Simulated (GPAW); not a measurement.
The Y L₃ edge of atom 1 in YBrO (P4/nmm), with 4 O at 2.23 Å (4-fold, site symmetry 4mm), was computed in 2 ways: full core hole (charged cell) and no core hole. Program and functional: GPAW, LDA, Gaussian full width 1.5 eV up to 4 eV, rising linearly to 3.5 eV at 25 eV; cells of 6 and 24 atoms (the run without a hole in the smaller).

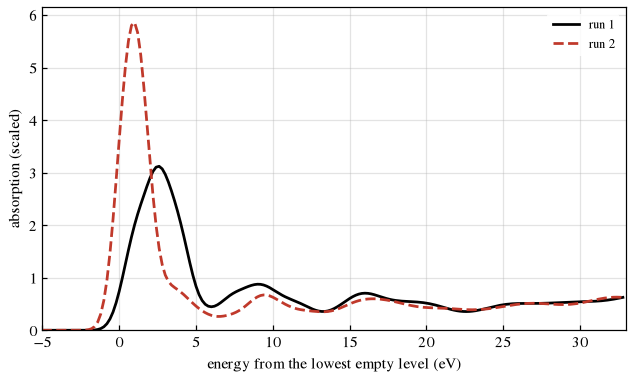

Each run is counted from its own lowest empty level or Fermi level and scaled to a mean of 1 over its first 20 eV.

**Question.** Which run is which?

Run 1: no core hole (area from −2 to 6 eV 11.8, main maxima 2.6 eV (3.12), 9.0 eV (0.88) and 16.0 eV (0.71)). Run 2: full core hole (charged cell) (area from −2 to 6 eV 15.7, main maxima 1.0 eV (5.86), 9.4 eV (0.67) and 16.6 eV (0.60)). With each curve scaled to its own mean, the area from −2 to 6 eV with the hole is 15.7 against 11.8, and the centre of weight from −1 to 20 eV moves by -1.9 eV: the hole pulls the absorber's empty states down.

Measured cost of the runs behind these results (GPAW, LDA, YBrO, cutoff 500 eV), all on 4 MPI ranks of Arm Neoverse V1, shared host:

| run | atoms | k-mesh | spectrum's k-mesh | empty bands | core hole | wall time |
| --- | --- | --- | --- | --- | --- | --- |
| SCF | 6 | 7×7×3 | – | – | – | 20 s |
| core-level spectrum | 6 | 7×7×3 | 3×3×2 | 89 | – | 33 s |
| core-level spectrum | 24 | 2×2×2 | 2×2×2 | 345 | FCH | 14 min |

[Hosts, paths, dates, database ids (printed as entryN), source tags and the programs' standing remarks are cut or masked in the printed files.]

[Lists of maxima count a maximum above −3 eV only where it reaches 4 % of the highest in the window and stands out from its surroundings by 2 % of it (1.5 % where it reaches 55 %); shoulders and weaker maxima are passed over, and of the rest the first, up to two pre-edge ones and the few strongest are named.]
